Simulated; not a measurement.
## MgSc2S4 (Fd-3m): H_i (bond centre, by S), q = −1

One charge state (−1) of a hydrogen interstitial in MgSc2S4 (Fd-3m), run in a cell of 56 host atoms with 1 H put in.

Calculated with an electronic-structure code; plane-wave PAW DFT, PBEsol; relaxation and single points of a defect supercell at fixed charge in a uniform background.

### Step 1. The starting structure

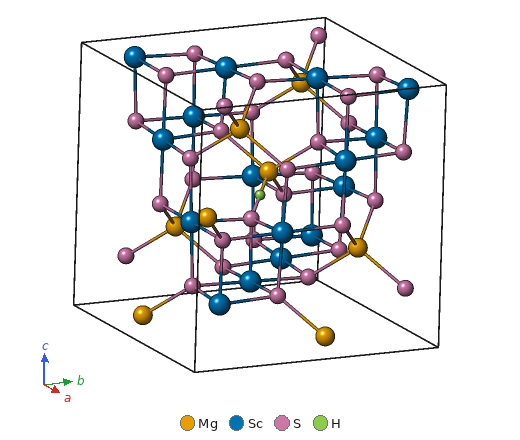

Start, viewed slightly off an axis; magnesium orange, scandium blue, sulfur pink, hydrogen green.

The cell holds 57 atoms: 8 Mg, 16 Sc, 32 S and 1 H. Cell: a = 10.581 Å, b = 10.581 Å, c = 10.581 Å, α = 90.0°, β = 90.0°, γ = 90.0°. It derives from MgSc2S4 (space group Fd-3m). Nearest the centre at fractional (0.316, 0.684, 0.684): H57 at 0.00 Å, Mg6 at 1.22 Å, S26 at 1.22 Å, S42 at 3.07 Å, S38 at 3.07 Å, S54 at 3.07 Å, Sc12 at 3.38 Å, Sc13 at 3.38 Å. The cell carries charge −1.

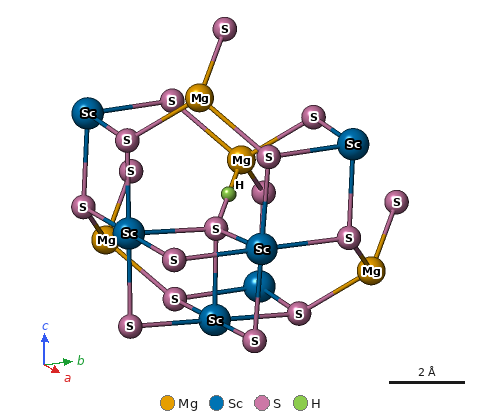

The atoms within 5 Å of the centre.

Known beforehand: the electronic dielectric constant, 6.61, and the static one, 15.67, computed on the host (DFPT, PBEsol).

The cell's shortest repeat is 10.6 Å.

The total moment is held at 2 μB.

### Step 2. Relaxing the atoms, PBEsol

Each atom starts 0.05 Å or so off its site in a random direction: a symmetric start keeps its symmetry, and would miss off-centre moves and Jahn–Teller distortions. Forces are taken at one point at (¼, ¼, ¼). The cell holds 1 electron more than the neutral one, with a uniform background that keeps it neutral on the whole. The moment is locked at 2 μB to get this spin state; other moments, where tried, are runs of their own.

qm1_M2.relax/input.yaml reads:

```yaml
crystal:
  lattice:
    - [10.58071308, 0.0, 0.0]
    - [0.0, 10.58071308, 0.0]
    - [0.0, 0.0, 10.58071308]
  atoms:
    - { symbol: Mg, position: [0.0, 0.0, 0.0] }
    - { symbol: Mg, position: [0.0, 0.5, 0.5] }
    - { symbol: Mg, position: [0.5, 0.0, 0.5] }
    - { symbol: Mg, position: [0.5, 0.5, 0.0] }
    - { symbol: Mg, position: [0.25, 0.25, 0.25] }
    - { symbol: Mg, position: [0.25, 0.75, 0.75] }
    - { symbol: Mg, position: [0.75, 0.25, 0.75] }
    - { symbol: Mg, position: [0.75, 0.75, 0.25] }
    - { symbol: Sc, position: [0.125, 0.125, 0.625] }
    - { symbol: Sc, position: [0.125, 0.625, 0.125] }
    - { symbol: Sc, position: [0.625, 0.125, 0.125] }
    - { symbol: Sc, position: [0.625, 0.625, 0.625] }
    - { symbol: Sc, position: [0.375, 0.375, 0.625] }
    - { symbol: Sc, position: [0.375, 0.875, 0.125] }
    - { symbol: Sc, position: [0.875, 0.375, 0.125] }
    - { symbol: Sc, position: [0.875, 0.875, 0.625] }
    - { symbol: Sc, position: [0.375, 0.125, 0.875] }
    - { symbol: Sc, position: [0.375, 0.625, 0.375] }
    - { symbol: Sc, position: [0.875, 0.125, 0.375] }
    - { symbol: Sc, position: [0.875, 0.625, 0.875] }
    - { symbol: Sc, position: [0.125, 0.375, 0.875] }
    - { symbol: Sc, position: [0.125, 0.875, 0.375] }
    - { symbol: Sc, position: [0.625, 0.375, 0.375] }
    - { symbol: Sc, position: [0.625, 0.875, 0.875] }
    - { symbol: S, position: [0.38308278, 0.11691722, 0.11691722] }
    - { symbol: S, position: [0.38308278, 0.61691722, 0.61691722] }
    - { symbol: S, position: [0.88308278, 0.11691722, 0.61691722] }
    - { symbol: S, position: [0.88308278, 0.61691722, 0.11691722] }
    - { symbol: S, position: [0.36691722, 0.36691722, 0.86691722] }
    - { symbol: S, position: [0.36691722, 0.86691722, 0.36691722] }
    - { symbol: S, position: [0.86691722, 0.36691722, 0.36691722] }
    - { symbol: S, position: [0.86691722, 0.86691722, 0.86691722] }
    - { symbol: S, position: [0.36691722, 0.13308278, 0.63308278] }
    - { symbol: S, position: [0.36691722, 0.63308278, 0.13308278] }
    - { symbol: S, position: [0.86691722, 0.13308278, 0.13308278] }
    - { symbol: S, position: [0.86691722, 0.63308278, 0.63308278] }
    - { symbol: S, position: [0.11691722, 0.11691722, 0.38308278] }
    - { symbol: S, position: [0.11691722, 0.61691722, 0.88308278] }
    - { symbol: S, position: [0.61691722, 0.11691722, 0.88308278] }
    - { symbol: S, position: [0.61691722, 0.61691722, 0.38308278] }
    - { symbol: S, position: [0.38308278, 0.38308278, 0.38308278] }
    - { symbol: S, position: [0.38308278, 0.88308278, 0.88308278] }
    - { symbol: S, position: [0.88308278, 0.38308278, 0.88308278] }
    - { symbol: S, position: [0.88308278, 0.88308278, 0.38308278] }
    - { symbol: S, position: [0.13308278, 0.36691722, 0.63308278] }
    - { symbol: S, position: [0.13308278, 0.86691722, 0.13308278] }
    - { symbol: S, position: [0.63308278, 0.36691722, 0.13308278] }
    - { symbol: S, position: [0.63308278, 0.86691722, 0.63308278] }
    - { symbol: S, position: [0.13308278, 0.13308278, 0.86691722] }
    - { symbol: S, position: [0.13308278, 0.63308278, 0.36691722] }
    - { symbol: S, position: [0.63308278, 0.13308278, 0.36691722] }
    - { symbol: S, position: [0.63308278, 0.63308278, 0.86691722] }
    - { symbol: S, position: [0.11691722, 0.38308278, 0.11691722] }
    - { symbol: S, position: [0.11691722, 0.88308278, 0.61691722] }
    - { symbol: S, position: [0.61691722, 0.38308278, 0.61691722] }
    - { symbol: S, position: [0.61691722, 0.88308278, 0.11691722] }
  supercell: [1, 1, 1]
  defects:
    - { interstitial: { symbol: H, position: [0.316325, 0.683675, 0.683675] } }
total_charge: -1
basis:
  ecutwfc: 420
  xc_grid: 2
hamiltonian:
  xc: pbesol
kpoints:
  mp_grid: { grid: [1, 1, 1], shift: [0.25, 0.25, 0.25] }
magnetization:
  spin_polarized: true
  initial_magnetization: 2
  spin_locking: { lock_magnetization: hard }
scf:
  occupations: { method: fixed }
  max_iter: 60
output:
  forces: true
  charged_corrections: { epsilon: 6.61, static_epsilon: 15.67 }
relax:
  f_tol: 0.02
  max_steps: 80
  random_displacement: { amplitude: 0.05, seed: 3902 }
checkpoint:
  write: "../qm1_M2.relax.run"
  compress: false
  write_wavefunctions: true
  write_every: 100000
```

Command:

```sh
dft run input.yaml --threads 4 --pin off --max-ram 7536MiB --backend cpu --events-out ev --progress --plain --runs-dir out
```

Numbers of over 12 decimals in the logs are rounded to 6 here.

Log:

```text
[... repeated set-up lines and file paths are left out, and long positions are rounded to six places ...]
Engine: dft, aarch64-unknown-linux-gnu
Pseudopotentials: kind: paw
Pseudopotential: Mg, paw, valence charge 10, recommended cutoff 420 eV (normal), Mg.paw
Pseudopotential: Sc, paw, valence charge 11, recommended cutoff 420 eV (normal), Sc.paw
Pseudopotential: S, paw, valence charge 6, recommended cutoff 420 eV (normal), S.paw
Pseudopotential: H, paw, valence charge 1, recommended cutoff 420 eV (normal), H.paw
Functional definition: PBEsol
  exchange = pbesol_x
  correlation = pbesol_c
Crystal: 57 atoms, lattice volume = 1184.527 Å³
Basis set: ecut = 420 eV, 23031 PW (Γ), exchange–correlation on 144×144×144 points (8 copies of the dense FFT grid, shifted against one another)
Bands: 283, of which v1, the nominal top of the filled ones, is band 225 counted from 1 (224 counted from 0)
Symmetry: 1 space group operations
k-points: 1
Non-local potential: Mg, projectors of the file, l = 0: 3, l = 1: 2, l = 2: 1
Non-local potential: Sc, projectors of the file, l = 0: 3, l = 1: 2, l = 2: 3, l = 3: 1
Non-local potential: S, projectors of the file, l = 0: 2, l = 1: 2, l = 2: 2
Non-local potential: H, projectors of the file, l = 0: 2, l = 1: 1
PAW form: soft (Blöchl's): semilocal exchange-correlation on the pseudo side does not see the compensation charge
PAW frozen core: Mg, regenerated for the run's functional, and the local potential with it (the file was generated under x = pbe(κ = 0.804, μ = 0.219515), c = pbe(β = 0.066725))
PAW frozen core: Sc, regenerated for the run's functional, and the local potential with it (the file was generated under x = pbe(κ = 0.804, μ = 0.219515), c = pbe(β = 0.066725))
PAW frozen core: S, regenerated for the run's functional, and the local potential with it (the file was generated under x = pbe(κ = 0.804, μ = 0.219515), c = pbe(β = 0.066725))
PAW one-centre angular grid: Mg, 110 points (default); XC on 64 Gauss nodes
PAW one-centre angular grid: Sc, 590 points (default); XC on 64 Gauss nodes
PAW one-centre angular grid: S, 110 points (default); XC on 64 Gauss nodes
PAW one-centre angular grid: H, 110 points (default); XC on 64 Gauss nodes
Initial density: superposition of atomic densities (chi_scale 0.1, normalization cell, long waves kept (reshape's long-wave potential 0.02 eV rms))
Starting moments: Σ|m| = 2 μB on 57 of 57 sites
Initial wavefunctions: pseudopotential atomic-orbital guess
Functional: x = pbesol(κ = 0.804, μ = 0.123457), c = pbesol(β = 0.046)
SCF iter   1: F=—  HF=-77507.093528 eV  |F-HF|=—  |Δ(HF+E_count)|=         —  Δρ=1.91e-2 (↑1.88e-2 ↓1.91e-2)  dr2=3.69e1  dr2_m=5.20e-2  M=2.000 μB ∫|m|=2.001 μB  β_m=0.30  ethr=3.10e-3  ⟨swp⟩=4.0  Hψ=1574  notcnv=0  defer=106
preconditioner: auto → Resta (q_TF=auto, 2.322 Å⁻¹)  ε∞=6.7  [insulator: Δε(μ)=0.024 eV  Ē_g=7.249 eV  n_scr=250 (ndim 8)  ℏωp=17.3 eV  f_vac=0.000  ε∞_Penn≈6.7]
spin=Collinear: Resta preconditioning applied to the charge; magnetization (m = ρ↑ − ρ↓) channel mixes plain (no charge-response kernel on spin).
SCF iter   2: F=—  HF=-77502.530313 eV  |F-HF|=—  |Δ(HF+E_count)|=    4.56e0  Δρ=1.30e-2 (↑1.25e-2 ↓1.30e-2)  dr2=1.54e1  dr2_m=2.85e-2  M=2.000 μB ∫|m|=2.003 μB  β_m=0.56  ethr=3.10e-3  ⟨swp⟩=3.0  Hψ=618  notcnv=0  defer=107
SCF iter   3: F=—  HF=-77499.591626 eV  |F-HF|=—  |Δ(HF+E_count)|=    2.94e0  Δρ=3.81e-3 (↑3.81e-3 ↓3.74e-3)  dr2=1.09e0  dr2_m=2.73e-3  M=2.000 μB ∫|m|=2.065 μB  β_m=0.61  ethr=3.10e-3  ⟨swp⟩=3.0  Hψ=731  notcnv=0  defer=110
SCF iter   4: F=—  HF=-77499.512601 eV  |F-HF|=—  |Δ(HF+E_count)|=   7.90e-2  Δρ=1.75e-3 (↑1.75e-3 ↓1.40e-3)  dr2=2.05e-1  dr2_m=2.20e-3  M=2.000 μB ∫|m|=2.114 μB  β_m=0.72  ethr=2.41e-4  ⟨swp⟩=3.5  Hψ=805  notcnv=0  defer=112
SCF iter   5: F=—  HF=-77499.541102 eV  |F-HF|=—  |Δ(HF+E_count)|=   2.85e-2  Δρ=1.37e-3 (↑1.37e-3 ↓7.23e-4)  dr2=1.19e-1  dr2_m=2.32e-3  M=2.000 μB ∫|m|=2.129 μB  β_m=0.66  ethr=4.56e-5  ⟨swp⟩=3.5  Hψ=950  notcnv=0  defer=112
SCF iter   6: F=—  HF=-77499.542574 eV  |F-HF|=—  |Δ(HF+E_count)|=   1.47e-3  Δρ=3.33e-4 (↑3.33e-4 ↓3.20e-4)  dr2=6.04e-3  dr2_m=2.71e-5  M=2.000 μB ∫|m|=2.137 μB  β_m=0.83  ethr=2.65e-5  ⟨swp⟩=4.0  Hψ=891  notcnv=0  defer=112
SCF iter   7: F=—  HF=-77499.550263 eV  |F-HF|=—  |Δ(HF+E_count)|=   7.69e-3  Δρ=2.58e-4 (↑2.58e-4 ↓1.43e-4)  dr2=4.32e-3  dr2_m=7.32e-5  M=2.000 μB ∫|m|=2.135 μB  β_m=0.72  ethr=1.34e-6  ⟨swp⟩=2.0  Hψ=861  notcnv=0  defer=112
SCF iter   8: F=—  HF=-77499.550566 eV  |F-HF|=—  |Δ(HF+E_count)|=   3.03e-4  Δρ=7.51e-5 (↑7.51e-5 ↓5.29e-5)  dr2=3.20e-4  dr2_m=7.43e-6  M=2.000 μB ∫|m|=2.135 μB  β_m=0.81  ethr=9.59e-7  ⟨swp⟩=3.0  Hψ=658  notcnv=0  defer=112
SCF iter   9: F=—  HF=-77499.550693 eV  |F-HF|=—  |Δ(HF+E_count)|=   1.27e-4  Δρ=3.76e-5 (↑3.76e-5 ↓2.26e-5)  dr2=7.08e-5  dr2_m=1.60e-6  M=2.000 μB ∫|m|=2.134 μB  β_m=0.79  ethr=7.11e-8  ⟨swp⟩=2.5  Hψ=735  notcnv=0  defer=112
SCF iter  10: F=—  HF=-77499.550711 eV  |F-HF|=—  |Δ(HF+E_count)|=   1.80e-5  Δρ=1.56e-5 (↑1.56e-5 ↓9.55e-6)  dr2=9.50e-6  dr2_m=3.23e-7  M=2.000 μB ∫|m|=2.133 μB  β_m=0.83  ethr=2.22e-9  ⟨swp⟩=2.5  Hψ=1844  notcnv=0
SCF iter  11: F=—  HF=-77499.550716 eV  |F-HF|=—  |Δ(HF+E_count)|=   4.88e-6  Δρ=8.16e-6 (↑8.16e-6 ↓4.19e-6)  dr2=2.51e-6  dr2_m=1.03e-7  M=2.000 μB ∫|m|=2.133 μB  β_m=0.82  ethr=2.11e-9  ⟨swp⟩=3.5  Hψ=1344  notcnv=0
SCF iter  12: F=-77499.550716 eV  HF=-77499.550716 eV  |F-HF|=2.21e-7  |Δ(HF+E_count)|=   4.32e-7  Δρ=4.45e-6 (↑4.45e-6 ↓1.68e-6)  dr2=5.49e-7  dr2_m=3.89e-8  M=2.000 μB ∫|m|=2.133 μB  ethr=5.58e-10  ⟨swp⟩=3.0  Hψ=1167  notcnv=0
SCF 1 converged in 12 iterations: F = -77499.550716 eV  dr2 = 5.49e-7
  greatest PAW one-centre occupation: 1.001 electrons in one spin orbital (limit 2), on the Mg atom at site 5 (counted from 0), in its partial waves of l = 1
relax step   1: F+E_penalty+E_count = -77499.55071576 eV  Δ(F+E_penalty+E_count) = +0.000e0 eV  max|allowed force component| = 5.398e0 eV/Å  Δτ_max = 0.0000 Å  (12 SCF iters, dr2 threshold 1.00e-5 eV, accepted)
[... the SCF cycles and remarks between the steps are left out from here to the last step ...]
relax step   2: F+E_penalty+E_count = -77501.37413196 eV  Δ(F+E_penalty+E_count) = -1.823e0 eV  max|allowed force component| = 3.330e0 eV/Å  Δτ_max = 0.1421 Å  (9 SCF iters, dr2 threshold 1.00e-4 eV, accepted)
relax step   3: F+E_penalty+E_count = -77502.26481812 eV  Δ(F+E_penalty+E_count) = -8.907e-1 eV  max|allowed force component| = 2.154e0 eV/Å  Δτ_max = 0.2000 Å  (7 SCF iters, dr2 threshold 1.00e-4 eV, accepted)
[...]
relax step  15: F+E_penalty+E_count = -77503.43479506 eV  Δ(F+E_penalty+E_count) = +4.263e-3 eV  max|allowed force component| = 9.875e-2 eV/Å  Δτ_max = 0.0311 Å  (10 SCF iters, rejected (line search))
SCF iter   1: F=—  HF=-77503.440443 eV  |F-HF|=—  |Δ(HF+E_count)|=         —  Δρ=2.74e-4 (↑2.71e-4 ↓2.74e-4)  dr2=4.43e-3  dr2_m=3.53e-5  M=2.000 μB ∫|m|=2.143 μB  β_m=0.30  ethr=1.01e-5  ⟨swp⟩=5.0  Hψ=1042  notcnv=0  defer=112
SCF iter   2: F=—  HF=-77503.439953 eV  |F-HF|=—  |Δ(HF+E_count)|=   4.91e-4  Δρ=2.05e-4 (↑2.05e-4 ↓2.03e-4)  dr2=2.21e-3  dr2_m=2.60e-5  M=2.000 μB ∫|m|=2.143 μB  β_m=0.65  ethr=9.83e-7  ⟨swp⟩=1.0  Hψ=604  notcnv=0  defer=109
SCF iter   3: F=—  HF=-77503.439555 eV  |F-HF|=—  |Δ(HF+E_count)|=   3.97e-4  Δρ=7.52e-5 (↑7.52e-5 ↓4.77e-5)  dr2=3.33e-4  dr2_m=5.91e-6  M=2.000 μB ∫|m|=2.144 μB  β_m=0.60  ethr=4.91e-7  ⟨swp⟩=2.0  Hψ=892  notcnv=0  defer=109
SCF iter   4: F=—  HF=-77503.439535 eV  |F-HF|=—  |Δ(HF+E_count)|=   2.01e-5  Δρ=3.77e-5 (↑3.77e-5 ↓1.81e-5)  dr2=4.06e-5  dr2_m=2.81e-6  M=2.000 μB ∫|m|=2.144 μB  β_m=0.69  ethr=7.39e-8  ⟨swp⟩=2.0  Hψ=893  notcnv=0  defer=106
SCF iter   5: F=—  HF=-77503.440475 eV  |F-HF|=—  |Δ(HF+E_count)|=   9.39e-4  Δρ=1.85e-5 (↑1.85e-5 ↓8.02e-6)  dr2=8.91e-6  dr2_m=6.72e-7  M=2.000 μB ∫|m|=2.144 μB  β_m=0.75  ethr=9.02e-9  ⟨swp⟩=2.5  Hψ=689  notcnv=0  defer=106
SCF iter   6: F=—  HF=-77503.440477 eV  |F-HF|=—  |Δ(HF+E_count)|=   2.38e-6  Δρ=1.05e-5 (↑1.05e-5 ↓2.94e-6)  dr2=2.72e-6  dr2_m=2.49e-7  M=2.000 μB ∫|m|=2.144 μB  β_m=0.87  ethr=1.98e-9  ⟨swp⟩=2.0  Hψ=854  notcnv=0  defer=106
SCF iter   7: F=—  HF=-77503.440478 eV  |F-HF|=—  |Δ(HF+E_count)|=   7.14e-7  Δρ=5.61e-6 (↑5.61e-6 ↓2.16e-6)  dr2=1.36e-6  dr2_m=5.29e-8  M=2.000 μB ∫|m|=2.144 μB  β_m=0.85  ethr=6.04e-10  ⟨swp⟩=2.5  Hψ=894  notcnv=0  defer=106
SCF iter   8: F=—  HF=-77503.440478 eV  |F-HF|=—  |Δ(HF+E_count)|=   4.07e-8  Δρ=2.59e-6 (↑2.59e-6 ↓1.14e-6)  dr2=3.76e-7  dr2_m=1.01e-8  M=2.000 μB ∫|m|=2.144 μB  β_m=0.78  ethr=3.03e-10  ⟨swp⟩=2.5  Hψ=894  notcnv=0  defer=106
iter 9 did not close the SCF: its close was put off for a magnetic moment that had not settled (scf_convergence_deferred on its scf_iter line)
SCF iter   9: F=-77503.440478 eV  HF=-77503.440478 eV  |F-HF|=3.40e-8  |Δ(HF+E_count)|=   2.35e-8  Δρ=8.31e-7 (↑8.31e-7 ↓5.15e-7)  dr2=4.71e-8  dr2_m=5.44e-10  M=2.000 μB ∫|m|=2.144 μB  β_m=0.74  ethr=2.22e-11  ⟨swp⟩=2.0  Hψ=1859  notcnv=0
SCF iter  10: F=-77503.440478 eV  HF=-77503.440478 eV  |F-HF|=1.44e-9  |Δ(HF+E_count)|=   3.38e-9  Δρ=3.07e-7 (↑3.07e-7 ↓2.27e-7)  dr2=5.29e-9  dr2_m=9.30e-11  M=2.000 μB ∫|m|=2.144 μB  ethr=1.05e-11  ⟨swp⟩=1.5  Hψ=1386  notcnv=0
SCF 16 converged in 10 iterations: F = -77503.440478 eV  dr2 = 5.29e-9
relax step  16: F+E_penalty+E_count = -77503.44047763 eV  Δ(F+E_penalty+E_count) = -1.420e-3 eV  max|allowed force component| = 8.546e-3 eV/Å  Δτ_max = 0.0153 Å  (10 SCF iters, accepted)
NSCF: frozen V_eff on 1 k-points
the band table was solved once a step of the walk had ended and its energy, with any forces and stress, was formed, with the checks that follow a solve (2395 applications of the Hamiltonian). They found nothing against the state; [...]
SCF converged after 10 iterations
Stability checked in part: among states of this total moment the steps that led to this state did not find it unstable. No probe was made; neither looks for a lower state of another moment (fixed_total_moment; see scf.lower_state_search)
Magnetization: 2.0000 μB (226.0000 up, 224.0000 down)
Absolute magnetization: 2.1447 μB (∫|ρ↑−ρ↓|, with the PAW one-centre terms)
Spin contamination: 0.0016 ħ² per cell (⟨S²⟩ above its minimum at these occupations)
Per-site moments (μB) at R_I (Å): [(0.00460192, 0.961369), (0.00800553, 1.002965), (0.00717736, 1.003419), [... 54 left out ...]
Free energy (F): -77503.440478 eV
Harris-Foulkes:  -77503.440478 eV  (|F-HF|=1.44e-9)
Internal energy: -77503.440478 eV  (E = F + TS)
E sigma→0 (E₀):  -77503.440478 eV
Fermi energy:    7.854276 (↑ 7.877459, ↓ 5.793828) eV
--- Per-component energies (eV) ---
  E_band       = -5794.538924
  E_kinetic    = 8271.928329
  E_local      = -33626.214498  (includes V_loc(G=0)·N_el)
  E_nonlocal   = 2984.480988
  E_hartree    = 12004.285879
  E_xc         = -5015.817112
  E_vxc        = -5225.000345  (∫ρ·V_xc dr)
  E_paw        = -35844.787549  (= ΣΔE_a)
  E_vpaw       = -2208.304287  (= ΣTr[D̂ρ^β])
  E_aug_tail   = -0.000917  (compensation charges beyond the density's cutoff)
  E_ewald      = -26281.833275
  E_core_change = 4.517676  (= ΣΔE_core)
  E_smearing   = -0.000000  (= −TS)
  E_closure    = -0.000000  (closes the sum)
  E_deformation_potential = -13.527391  (in the stress; not in F)
  Σ components = -77503.440478   (vs F -77503.440478, Δ=0.00e0)
--- Forces (eV/Å), atoms counted from 1 ---
  atom   1  Mg     0.00332037    -0.00364372    -0.00383868
  atom   2  Mg    -0.00084001    -0.00105474    -0.00131540
  [... 3 atoms left out ...]
  atom   6  Mg    -0.00149394     0.00049279     0.00147845
  [... 5 atoms left out ...]
  atom  12  Sc    -0.00072122    -0.00302222     0.00067841
  atom  13  Sc     0.00057226     0.00353064    -0.00147662
  [... 4 atoms left out ...]
  atom  18  Sc     0.00250775    -0.00075404     0.00085602
  [... 7 atoms left out ...]
  atom  26  S     -0.00537797     0.00252616     0.00854610
  [... 11 atoms left out ...]
  atom  38  S      0.00162689     0.00178603    -0.00498989
  [... 3 atoms left out ...]
  atom  42  S     -0.00101830    -0.00079440    -0.00482715
  [... 2 atoms left out ...]
  atom  45  S      0.00198291    -0.00139634    -0.00343260
  [... 8 atoms left out ...]
  atom  54  S      0.00298988     0.00110165    -0.00033524
  [... 2 atoms left out ...]
  atom  57  H      0.00626114    -0.00714745    -0.00340325
  max |Σ_I F_I| component: 8.76e-6 eV/Å
--- Charged-cell corrections in eV (Makov–Payne, q = -1.000 e, ε = 15.670) ---
  F (periodic)     = -77503.440478  (uncorrected; the corrections below are reported, never added to it)
  E_corr1          = +0.123209  (monopole, q²α_M/2εL)
  F Makov-Payne    = -77503.317269  (F + E_corr1; no measured alignment; for a localised charge, not one spread in a band: unchecked)
  no potential alignment in this run, which stands beside a crystal: run the host's input off dft write-host-input, and read the two finished runs by dft place-levels (neither reads a slab, a wire or a sheet, whose cell leaves a vacuum)
--- Band table (eV) ---
  k-point 0 ↑: bands = ["-68.9327", "-68.4988", "-68.4009", "-68.3950", [... 275 left out ...] "10.1713", "10.2036", "10.2086", "10.2762"]
  k-point 0 ↓: bands = ["-68.9314", "-68.4963", "-68.3970", "-68.3916", [... 275 left out ...] "10.2168", "10.2424", "10.2538", "10.3171"]
--- Relaxed structure (16 steps of the walk, 15 accepted, 0 SCFs on fresh bases) ---
  F+E_penalty+E_count = -77503.44047763 eV   max|allowed force component| = 8.546e-3 eV/Å
  atoms:
    - { symbol: Mg, position: [-0.011754, 0.012053, 0.011904] }
    - { symbol: Mg, position: [0.004843, 0.498685, 0.498442] }
    [... 3 atoms left out ...]
    - { symbol: Mg, position: [0.154079, 0.844953, 0.844824] }
    [... 5 atoms left out ...]
    - { symbol: Sc, position: [0.634853, 0.626362, 0.625824] }
    - { symbol: Sc, position: [0.373436, 0.365487, 0.625899] }
    [... 4 atoms left out ...]
    - { symbol: Sc, position: [0.373937, 0.625858, 0.364920] }
    [... 7 atoms left out ...]
    - { symbol: S, position: [0.387285, 0.612450, 0.611462] }
    [... 11 atoms left out ...]
    - { symbol: S, position: [0.123758, 0.613679, 0.877487] }
    [... 3 atoms left out ...]
    - { symbol: S, position: [0.384892, 0.877346, 0.877355] }
    [... 2 atoms left out ...]
    - { symbol: S, position: [0.132249, 0.361532, 0.632807] }
    [... 8 atoms left out ...]
    - { symbol: S, position: [0.123526, 0.877378, 0.613650] }
    [... 2 atoms left out ...]
    - { symbol: H, position: [0.311388, 0.687686, 0.684390] }
```

It took 9.6 min on 4 threads of Arm Neoverse V1, shared host; peak memory 3.5 GiB.

(Part 1 of 2 ends here.)

[Logs are printed without paths, hosts, clocks, repeated set-up lines and the standing remarks that a program may print on its own settings, such as how far it seeks lower states.]

[Hosts, paths, dates, database ids (printed as entryN), source tags and the programs' standing remarks are cut or masked in the printed files.]

[A defect's name tells the site on which it was built; relaxed atoms can leave that site.]

[For some hosts the program warned that the k-mesh of the response run may be too coarse for force constants and the static dielectric constant; such warnings are not shown here.]
